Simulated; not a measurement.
# GePH+ (doublet): inputs that go wrong

3 inputs are run for GePH+ (doublet) as typed; the log has to tell whether the result can be used and what must change.

Method: the settings change from run to run; program: unnamed code, Gaussian basis.

17 further runs of the same task are left out: 4 that didn't finish, 13 set aside as unsound or not needed.

## 1. The geometry

The geometry is a PBE0/def2-TZVP stationary point (not a proven minimum) of the parent state, kept for this charge and spin. No spin-orbit coupling is included. The filled d shell of Ge may be among the frozen orbitals whatever the setting's name suggests; the logs give the count.

3 atoms, charge 1, spin multiplicity 2.

Atoms are counted from 1 here; the program's logs count them from 0.

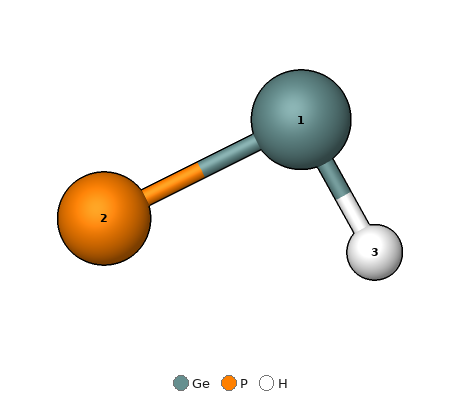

The structure; germanium teal, phosphorus orange, hydrogen white; atoms are numbered from 1 in the order of the file.

## 2. Input 1

File in.yaml:

```yaml
crystal:
  periodic: [false, false, false]
  atoms:
    - {symbol: Ge, position_ang: [0.000000, -0.031660, 0.685831]}
    - {symbol: P, position_ang: [0.000000, 0.023387, -1.634127]}
    - {symbol: H, position_ang: [0.000000, 1.562951, 0.790027]}
basis:
  gaussian: {orbitals: cc-pVDZ}
total_charge: 1
magnetization: {spin_polarized: false, initial_magnetization: 1}
hamiltonian: {xc: pbe0}
correlation: {method: sc_nevpt2, electrons: outside_noble_gas, active_space: {window: {electrons: 3, orbitals: 3}}}
accuracy: high
```

On the command line:

```console
> dft run in.yaml --threads 1 --pin off --events-out ev --progress --plain --max-ram 2393MiB
```

The program printed:

```text
Error: invalid value for `correlation.active_space`: it starts from restricted Hartree–Fock orbitals; set hamiltonian.xc: hf without magnetization.spin_polarized
```

Run time: 0.03 s. Hardware: 1 thread of Arm Neoverse V2, shared host.

What is wrong: The run was refused. An active space is asked on a functional's orbitals. Cure: start from Hartree-Fock.

## 3. Input 2

File in.yaml:

```yaml
crystal:
  periodic: [false, false, false]
  atoms:
    - {symbol: Ge, position_ang: [0.000000, -0.031660, 0.685831]}
    - {symbol: P, position_ang: [0.000000, 0.023387, -1.634127]}
    - {symbol: H, position_ang: [0.000000, 1.562951, 0.790027]}
basis:
  gaussian: {orbitals: cc-pVDZ}
total_charge: 1
magnetization: {spin_polarized: false, initial_magnetization: 1}
hamiltonian: {xc: {name: B3LYP}}
correlation: {method: bccd, electrons: outside_noble_gas, diis_vectors: 4}
accuracy: high
symmetry: c1
```

Same command.

The program printed:

```text
Error: YAML parse error: error: line 14 column 1: unknown field `symmetry`, expected one of crystal, accuracy, basis, kpoints, hamiltonian, magnetization, projection, total_charge, correlation, batch, efield, external_charges, scf, relax, neb, saddle, md, ramp, phonons, dielectric, real_time, elastic, magnetic_configurations, gw, evaluate, workflow, output, checkpoint, execution
  --> <input>:14:1
   |
12 | correlation: {method: bccd, electrons: outside_noble_gas, diis_ve…
13 | accuracy: high
14 | symmetry: c1
   | ^ unknown field `symmetry`, expected one of crystal, accuracy, basis, kpoints, hamiltonian, magnetization, projection, total_charge, correlation, batch, efield, external_charges, scf, relax, neb, saddle, md, ramp, phonons, dielectric, real_time, elastic, magnetic_configurations, gw, evaluate, workflow, output, checkpoint, execution
```

Wall time 0.03 s (1 thread of Arm Neoverse V2, shared host).

Diagnosis: The run was refused. The input holds a key that the program doesn't read here. Cure: remove it or spell it as the reference does.

## 4. Input 3

File in.yaml:

```yaml
crystal:
  periodic: [false, false, false]
  atoms:
    - {symbol: Ge, position_ang: [0.000000, -0.031660, 0.685831]}
    - {symbol: P, position_ang: [0.000000, 0.023387, -1.634127]}
    - {symbol: H, position_ang: [0.000000, 1.562951, 0.790027]}
basis:
  gaussian: {orbitals: def2-SVP}
total_charge: 1
magnetization: {spin_polarized: false, initial_magnetization: 1}
correlation: {method: fic_mrcisd_q, electrons: outside_noble_gas, active_space: {window: {electrons: 3, orbitals: 3}, states: [{multiplicity: 2, irrep: T2g, weights: [1]}]}}
```

The command is unchanged.

The program printed:

```text
Functional definition: HF
  name "HF"
  cite "Fock, Z. Phys. 61, 126 (1930) doi:10.1007/BF01340294"
  parent pbe
  exchange = exact_x
  correlation = 0
the irreps are read with x along [0.000, 1.000, 0.000], y along [0.000, 0.000, 1.000] and z along [1.000, 0.000, 0.000] of the geometry given
874 factors; integrals over basis functions are off by at most 2.2e-7 eV
mean field evaluation 1: about -65740.0735 eV, gradient 1.0e1 eV
mean field evaluation 2: about -65740.0827 eV, gradient 1.0e1 eV
mean field evaluation 4: about -65740.9580 eV, gradient 2.7e0 eV
mean field evaluation 8: about -65741.1172 eV, gradient 4.5e-1 eV
mean field evaluation 16: about -65741.1261 eV, gradient 1.6e-6 eV
mean field evaluation 32: about -65740.4911 eV, gradient 1.4e-6 eV
mean field evaluation 64: about -65740.4911 eV, gradient 3.4e-6 eV
mean field evaluation 96: about -65740.1619 eV, gradient 2.2e-6 eV
mean field evaluation 128: about -65740.6849 eV, gradient 6.1e0 eV
mean field -65741.12612842 eV, -2415.9418242837 hartree, gradient 1.6e-6 eV, S^2 0.750000; 10 other end points of the search recorded, 0 dependent functions left out
reference -65741.12612842 eV, -2415.9418242837 hartree; 24, 23 occupied and 31, 32 virtual orbitals, 874 factors
Error: the irrep T2g is not accepted for these orbitals, which take A', A'', or 1 to 2
```

Run time: 3.7 s. Hardware: 1 thread of Arm Neoverse V2, shared host.

Diagnosis: The run stopped with an error. The symmetry label isn't in the molecule's group. Fix: name an irrep that the log lists.

## 5. Summary

| input | level | ended | cause | time |
| --- | --- | --- | --- | --- |
| 1 | NEVPT2(3,3)/cc-pVDZ | refused | an active space is asked on a functional's orbitals | 0.03 s |
| 2 | BCCD/cc-pVDZ | refused | the input holds a key that the program doesn't read here | 0.03 s |
| 3 | MRCISD+Q(3,3)/def2-SVP | stopped by an error | the symmetry label isn't in the molecule's group | 3.7 s |

2 refused, 1 stopped by an error.
